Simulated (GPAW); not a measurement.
System: TaSeS, space group P3m1 (No. 156).

Input file:
```
from ase import Atoms
from ase.eos import EquationOfState
from ase.io import Trajectory
from ase.units import GPa
from gpaw import GPAW, PW, setup_paths

setup_paths.insert(0, '.')

atoms = Atoms(['Ta', 'Se', 'S'],
              cell=[[3.4333277683, 0.0, 0.0],
                    [-1.7166638842, 2.9733490669, 0.0],
                    [0.0, 0.0, 6.39995]],
              scaled_positions=[[0.0, 0.0, 0.010597],
                                [0.6666666667, 0.3333333333, 0.743908],
                                [0.3333333333, 0.6666666667, 0.245495]],
              pbc=True)

traj = Trajectory('eos.traj', 'w')
volumes, energies = [], []
for x in [0.94, 0.96, 0.98, 1.0, 1.02, 1.04, 1.06]:
    a = atoms.copy()
    a.set_cell(atoms.cell * x**(1 / 3), scale_atoms=True)
    calc = GPAW(mode=PW(600),
                xc='PBEsol',
                kpts={'size': (9, 9, 4), 'gamma': True},
                occupations={'name': 'fermi-dirac', 'width': 0.05},
                nbands=25,
                convergence={'density': 1e-05, 'energy': 1e-05},
                maxiter=150,
                txt=f'eos-{x:.2f}.txt')
    a.calc = calc
    energies.append(a.get_potential_energy(force_consistent=True))
    volumes.append(a.get_volume())
    p = -a.get_stress()[:3].mean() / GPa
    calc.write(f'eos-{x:.2f}.gpw')
    traj.write(a)
    print(f'{x:.2f} {volumes[-1]:10.4f} A^3 {energies[-1]:14.6f} eV {p:9.3f} GPa', flush=True)

v0, e0, B = EquationOfState(volumes, energies, eos='birchmurnaghan').fit()
print(f'V0 = {v0:.4f} A^3, E0 = {e0:.6f} eV, B0 = {B / GPa:.2f} GPa')
```

Run as:
```bash
gpaw-setup -f PBEsol S Se Ta
OMP_NUM_THREADS=1 python run.py
```

Computed with GPAW 26.7.0: PAW DFT in plane waves, on a grid or in atomic orbitals, no spin polarisation; energies at scaled volumes of the given cell, shape and fractions fixed, counted from the fit's minimum, third-order Birch-Murnaghan fit. Level: PBEsol.

k mesh 9×9×4; occupations Fermi–Dirac; smearing width 0.05 eV; potentials PAW data sets made by gpaw setup for the functional; wave cutoff 600 eV; program settings basis pw.

What does the calculation give for the energy against volume? The volume takes the values 20.47, 20.91, 21.34, 21.78, 22.21, 22.65, 23.08 Å³/atom.

A third-order Birch–Murnaghan fit gives V0 = 20.98 Å³/atom, B0 = 122 GPa and B′ = 4.2. The energy is 4.88 meV/atom at volume 20.47 Å³/atom and 67.67 meV/atom at 23.08 Å³/atom; the lowest computed point is at volume 20.91 Å³/atom (0.10 meV/atom), in a single well.

```tsv
volume (Å³/atom)	energy (meV/atom)
20.47	4.88
20.91	0.10
21.34	2.30
21.78	10.77
22.21	24.87
22.65	44.01
23.08	67.67
```

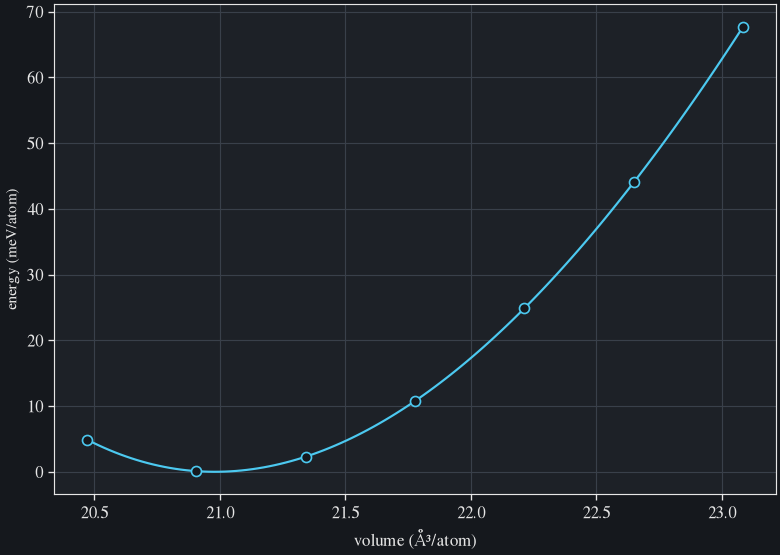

Caveats: shape and atomic fractions are frozen while scaling, which makes layered, chain and framework solids too stiff.

The PBEsol equation of state behind this (3 atoms in its input) took 3.9 min of wall time on one thread of Arm Neoverse V2. The host was shared, so the time is rough.
